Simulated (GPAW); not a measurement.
# MgO (Periclase): what the settings do to the optical spectrum

How far do the settings move the optical read-outs of MgO (Periclase)? The cell comes from an older database entry, whose edges can differ from later determinations, mostly by under a per cent.

Calculated with GPAW 26.7.0; DFT, PBE, plane-wave PAW (GPAW data sets), scalar-relativistic, RPA, optical limit.

The database entry behind the starting cell differs from later determinations by our own check (about 0.1 % long), so it need not match the best structure at ambient conditions.

### 1. Starting point

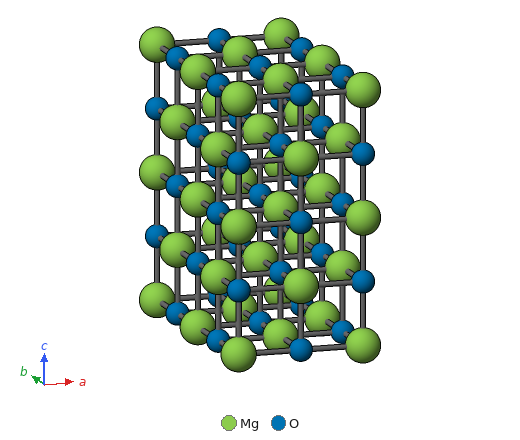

The starting structure, seen slightly off an axis (magnesium green, oxygen blue). 1×2×2 cells are drawn. This picture shows the conventional cell, with its axes. Some periodic images of atoms are drawn too.

Coordinates:

```cif
data_structure
_symmetry_space_group_name_H-M 'Fm-3m'
_symmetry_Int_Tables_number 225
_cell_length_a 4.2170
_cell_length_b 4.2170
_cell_length_c 4.2170
_cell_angle_alpha 90.000
_cell_angle_beta 90.000
_cell_angle_gamma 90.000
_cell_volume 74.99
loop_
_atom_site_label
_atom_site_type_symbol
_atom_site_symmetry_multiplicity
_atom_site_Wyckoff_symbol
_atom_site_fract_x
_atom_site_fract_y
_atom_site_fract_z
_atom_site_occupancy
Mg1 Mg 4 a 0.00000 0.00000 0.00000 1
O1 O 4 b 0.50000 0.00000 0.00000 1
```

### 2. Ground state

The self-consistent density comes first; it also tells whether there is a gap, which decides the occupations and the need for a Drude term.

This step: DFT, PBE, plane-wave PAW (GPAW data sets), scalar-relativistic, ground state (GPAW 26.7.0).

The input, gs.py:

```python
from ase import Atoms
from ase.dft.bandgap import bandgap
from gpaw import GPAW, PW, FermiDirac

atoms = Atoms(['Mg', 'O'],
              cell=[[0.000000000000, 2.108500000000, 2.108500000000],
                    [2.108500000000, 0.000000000000, 2.108500000000],
                    [2.108500000000, 2.108500000000, 0.000000000000]],
              scaled_positions=[[0.000000000000, 0.000000000000, 0.000000000000],
                                [0.500000000000, 0.500000000000, 0.500000000000]],
              pbc=[True, True, True])
atoms.calc = GPAW(mode=PW(500), xc='PBE', kpts={'size': (9, 9, 9), 'gamma': True},
                  occupations=FermiDirac(0.05), maxiter=150, txt='gs.txt')
print('energy (eV)', atoms.get_potential_energy())
print('Fermi level (eV)', atoms.calc.get_fermi_level())
print('valence electrons', atoms.calc.get_number_of_electrons())
print('gap (eV)', bandgap(atoms.calc, output=None)[0])
print('direct gap (eV)', bandgap(atoms.calc, direct=True, output=None)[0])
atoms.calc.write('gs.gpw')
```

Command:

```sh
OMP_NUM_THREADS=1 python gs.py
```

Numbers of over 12 decimals in the logs are rounded to 6 here.

Log:

```text
__  _  _
 | _ |_)|_||  |
 |__||  | ||/\| - 26.7.0

Versions:
  Python: 3.12.14
  ASE:    3.29.0
  Numpy:  2.5.5
  Scipy:  1.18.1
  Libxc:  7.0.0

Input parameters:
  mode=PW(ecut=500.0),
  kpts=MonkhorstPack(size=(9, 9, 9), gamma=True),
  maxiter=150,
  occupations=Occupations(name='fermi-dirac', width=0.05, fixmagmom=False),
  xc=XC(name='PBE')

Diagonalizing LCAO Hamiltonian
Converting LCAO to pw mode

[...]
|          1 |       -34.291 |     2.000 |
|          2 |       -34.291 |     2.000 |
[...]
|         10 |        28.565 |     0.000 |
|         11 |        29.146 |     0.000 |

Gap: 4.742 eV
Transition (v -> c):
  (s=0, k=0, n=7, [0.00, 0.00, 0.00]) -> (s=0, k=0, n=8, [0.00, 0.00, 0.00])
No difference between direct/indirect transitions

--- standard output ---
energy (eV) -11.783487
Fermi level (eV) 5.770402
valence electrons 16.0
gap (eV) 4.742006
direct gap (eV) 4.742006
[key lines of the parts left out:]
Converged in 8 steps
Free energy:     -11.783487
dipole moment: (-6.047430, -6.047430, -6.047430)  # |e|*Ang
```

It took 4 s on 1 thread of Arm Neoverse V2, shared host; peak memory 0.13 GiB.

Read-outs, printed or worked out from the files:

| Quantity | Value |
| --- | --- |
| energy | -11.78 eV |
| Fermi energy | 5.770 eV |
| gap on the k-mesh | 4.742 eV |
| direct gap on the mesh | 4.742 eV |
| electrons | 16 |

There is a gap, 4.74 eV on this mesh (points off the mesh can give less), so no carriers' term is needed.

### 3. Bands for the response

The response needs many more empty bands than the density does.

This step: DFT, PBE, plane-wave PAW (GPAW data sets), scalar-relativistic, bands at fixed density (GPAW 26.7.0).

The input, nscf.py:

```python
from ase.dft.bandgap import bandgap
from gpaw import GPAW, FermiDirac

calc = GPAW('gs.gpw').fixed_density(kpts={'size': (14, 14, 14), 'gamma': True}, nbands=27, convergence={'bands': 21},
                                    occupations=FermiDirac(0.001), txt='nscf.txt')
print('gap (eV)', bandgap(calc, output=None)[0])
print('direct gap (eV)', bandgap(calc, direct=True, output=None)[0])
print('top band over the Fermi level (eV)', min(calc.get_eigenvalues(kpt=k)[20] for k in range(len(calc.get_ibz_k_points()))) - calc.get_fermi_level())
calc.write('full.gpw', mode='all')
```

Command:

```sh
OMP_NUM_THREADS=1 python nscf.py
```

Log:

```text
Diagonalizing LCAO Hamiltonian
Converting LCAO to pw mode
convergence criteria:
- Maximum integral of absolute [eigenst]ate change: 4e-08 eV^2 / valence electron
maximum number of iterations: 150

SCF iterations
|iter     |      energy | eigst |  dens |
|iter:   1||             | +2.93 |       |
|iter:   2||             | +1.06 |       |
|iter:   3||             | -0.52 |       |
|iter:   4||             | -2.77 |       |
|iter:   5||             | -4.19 |       |
|iter:   6||             | -6.55 |       |
|iter:   7||             | -7.62c|       |
SCF steps: 7
  __  _  _
 | _ |_)|_||  |
 |__||  | ||/\| - 26.7.0

Versions:
  Python: 3.12.14
  ASE:    3.29.0
  Numpy:  2.5.5
  Scipy:  1.18.1
  Libxc:  7.0.0

Input parameters:
  mode=PW(ecut=500.0),
  convergence={'bands': 21},
  gpts=array([16, 16, 16]),
  kpts=MonkhorstPack(size=(14, 14, 14), gamma=True),
  maxiter=150,
  nbands=27,
  occupations=Occupations(name='fermi-dirac', width=0.001, fixmagmom=False),
  parallel={},
  xc=XC(name='PBE')

--- standard output ---
gap (eV) 4.742006
direct gap (eV) 4.742006
top band over the Fermi level (eV) 35.058690
```

Run time: 15 s. Hardware: 1 thread; peak memory 0.16 GiB.

### 4. Dielectric function, RPA

Local fields let the induced charge screen the field inside the cell, which as a rule lowers ε, most along directions where the density is uneven.

This step: DFT, PBE, plane-wave PAW (GPAW data sets), scalar-relativistic, RPA, optical limit (GPAW 26.7.0).

The input, df.py:

```python
from gpaw.response.df import DielectricFunction

df = DielectricFunction('full.gpw', frequencies={'type': 'nonlinear', 'domega0': 0.03, 'omega2': 8},
                        ecut=60,
                        eta=0.2,
                        nbands=21,
                        txt='df.txt')
for direction in ['x']:
    df.get_dielectric_function(xc='RPA', direction=direction, filename=f'df_{direction}.csv')
```

Command:

```sh
OMP_NUM_THREADS=1 python df.py
```

Log:

```text
Using integrator: PointIntegrator
NonLinearFrequencyDescriptor(from 0.000 to 116.147 eV, 553 points)
Nonperiodic BCs:  [False False False]
Using integrator: PointIntegrator
NonLinearFrequencyDescriptor(from 0.000 to 116.147 eV, 553 points)
Nonperiodic BCs:  [False False False]

Calculating chi0 body with:
    Ground state adapter containing:
    Number of spins: 1
    Number of kpoints: 2744
    Number of irreducible kpoints: 104
    Number of completely occupied states: 8
    Number of partially occupied states: 8

    Linear response parametrization:
    q_c: [0.0, 0.0, 0.0]
[...]
Calculating chi0 optical extensions with:
    Ground state adapter containing:
    Number of spins: 1
    Number of kpoints: 2744
    Number of irreducible kpoints: 104
    Number of completely occupied states: 8
    Number of partially occupied states: 8

    Linear response parametrization:
    Number of frequency points: 553
    Planewave cutoff: 60.0
    Number of bands: 21
    Number of planewaves: 15
    Broadening (eta): 0.2
Integrating chi0 head and wings.

Symmetries of q_c:
    Direct symmetries (Uq -> q): 48
    Indirect symmetries (TUq -> q): 0
In total 48 allowed symmetries.

104 groups of equivalent kpoints. 96.209913% reduction.

Integral kind: spectral function wings
```

It took 4 s on 1 thread; peak memory 0.2 GiB.

This step gave:

| Property | Result |
| --- | --- |
| electronic dielectric constant ε∞, mean over x, y and z (by symmetry where fewer were run) | 3.039 |
| main peak of Im epsilon, first axis | 11.04 eV |

The Im ε, E ∥ x has structure finer than the step of the table below, so its rows give means over 2 eV, whole bins alone (the curve runs from 0 to 21.9 eV). Peaks (eV: height): 8.9: 3.32, 11.0: 4.32, 18.2: 2.50.

Values under the direct gap are tails of Lorentzian lines. The Im ε, E ∥ x by photon energy; means over each step:

```
photon energy (eV)  Im ε, E ∥ x
                 2       0.0197
                 4        0.127
                 6        0.982
                 8         2.12
                10         3.00
                12         2.89
                14         1.93
                16         2.31
                18         2.04
                20        0.935
```

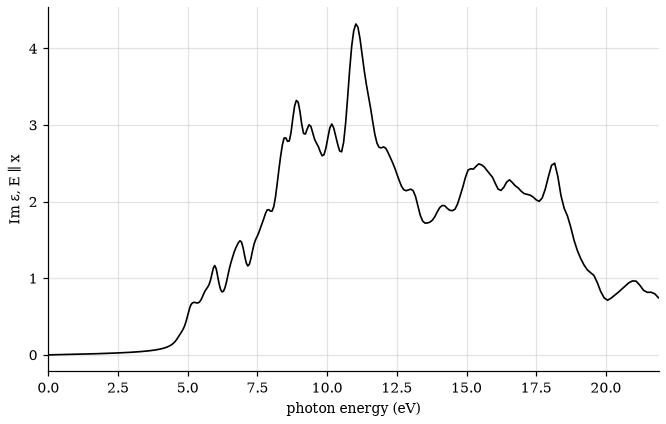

Im ε, E ∥ x, plotted against photon energy.

### 5. ALDA kernel

ALDA on top of RPA lets exchange and correlation respond too.

This step: DFT, PBE, plane-wave PAW (GPAW data sets), scalar-relativistic, linear-response TDDFT with the ALDA kernel, optical limit (GPAW 26.7.0).

df.py: that of step 4 with these lines changed.

```diff
@@ -8,2 +8,2 @@
 for direction in ['x']:
-    df.get_dielectric_function(xc='RPA', direction=direction, filename=f'df_{direction}.csv')
+    df.get_dielectric_function(xc='ALDA', direction=direction, filename=f'df_{direction}.csv')
```

Command:

```sh
OMP_NUM_THREADS=1 python df.py
```

Log:

```text
Using integrator: PointIntegrator
NonLinearFrequencyDescriptor(from 0.000 to 116.147 eV, 553 points)
Nonperiodic BCs:  [False False False]
Using integrator: PointIntegrator
NonLinearFrequencyDescriptor(from 0.000 to 116.147 eV, 553 points)
Nonperiodic BCs:  [False False False]

Calculating chi0 body with:
    Ground state adapter containing:
    Number of spins: 1
    Number of kpoints: 2744
    Number of irreducible kpoints: 104
    Number of completely occupied states: 8
    Number of partially occupied states: 8

    Linear response parametrization:
    q_c: [0.0, 0.0, 0.0]
[...]
Calculating chi0 optical extensions with:
    Ground state adapter containing:
    Number of spins: 1
    Number of kpoints: 2744
    Number of irreducible kpoints: 104
    Number of completely occupied states: 8
    Number of partially occupied states: 8

    Linear response parametrization:
    Number of frequency points: 553
    Planewave cutoff: 60.0
    Number of bands: 21
    Number of planewaves: 15
    Broadening (eta): 0.2
Integrating chi0 head and wings.

Symmetries of q_c:
    Direct symmetries (Uq -> q): 48
    Indirect symmetries (TUq -> q): 0
In total 48 allowed symmetries.

104 groups of equivalent kpoints. 96.209913% reduction.

Integral kind: spectral function wings
```

Elapsed: 4.2 s, on 1 thread; peak memory 0.29 GiB.

Numbers from this step:

* electronic dielectric constant ε∞, mean over x, y and z (by symmetry where fewer were run): 3.086

The Im ε has structure finer than the step of the table below, so its rows give means over 1 eV, whole bins alone (the curve runs from 0 to 21.9 eV). Peaks (eV: height): base run 8.9: 3.32, 11.0: 4.32, 18.2: 2.50; ALDA kernel 8.9: 3.33, 11.0: 4.62, 15.4: 2.75.

The runs together. Table of Im ε by photon energy; means over each step:

```
photon energy (eV)  base run  ALDA kernel
                 1   0.00847      0.00856
                 2    0.0190       0.0191
                 3    0.0358       0.0360
                 4    0.0836       0.0834
                 5     0.482        0.476
                 6     0.947        0.933
                 7      1.35         1.33
                 8      2.07         2.05
                 9      3.01         3.02
                10      2.78         2.85
                11      3.68         3.92
                12      2.74         2.95
                13      2.07         2.22
                14      1.85         1.99
                15      2.26         2.48
                16      2.30         2.47
                17      2.15         2.25
                18      2.21         2.23
                19      1.40         1.31
                20     0.828        0.797
                21     0.902        0.862
```

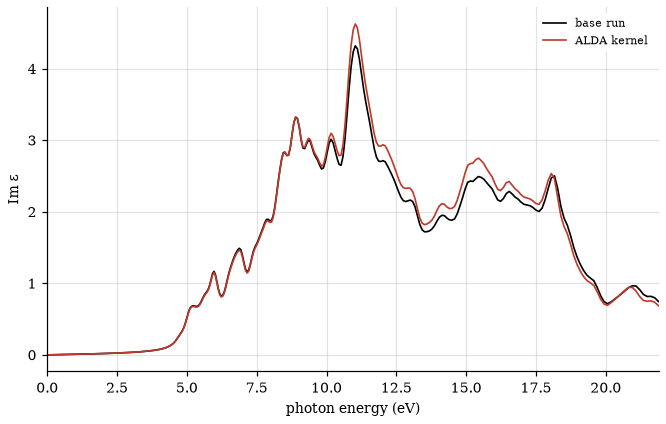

Im ε against photon energy.

ε∞ goes from 3.04 to 3.09 and the main peak stays at 11.0 eV, at about the same cost with the bands' step included (this step alone took 4.2 s, against 4 s).

### 6. Summary of results

```
electronic dielectric constant ε∞, mean over x, y and z (by symmetry where fewer were run) (RPA) : 3.04
main peak of Im epsilon, first axis                                                              : 11.0 eV
```

**Reading.** ε∞ moves in “ALDA kernel” (+2 %). On the mesh the gap is 4.74 eV and the least direct gap 4.74 eV. In the base spectrum excitons and phonon-assisted transitions are missing; PBE gaps are as a rule too small, which pulls the onset down and ε∞ up. The sum runs over mesh points, so small or evenly spaced maxima can still be ripples of the mesh. In this version of GPAW the matrix elements of the optical limit are incomplete, which can lower ε − 1 by up to a tenth where first-row anions or d states rule, and shift it by more in d metals.

[Machine, clock and banner lines and Python warnings are left out of the logs.]

[Logs are printed without paths, hosts, clocks, repeated set-up lines and the standing remarks that a program may print on its own settings, such as how far it seeks lower states.]

[Hosts, paths, dates, database ids (printed as entryN), source tags and the programs' standing remarks are cut or masked in the printed files.]
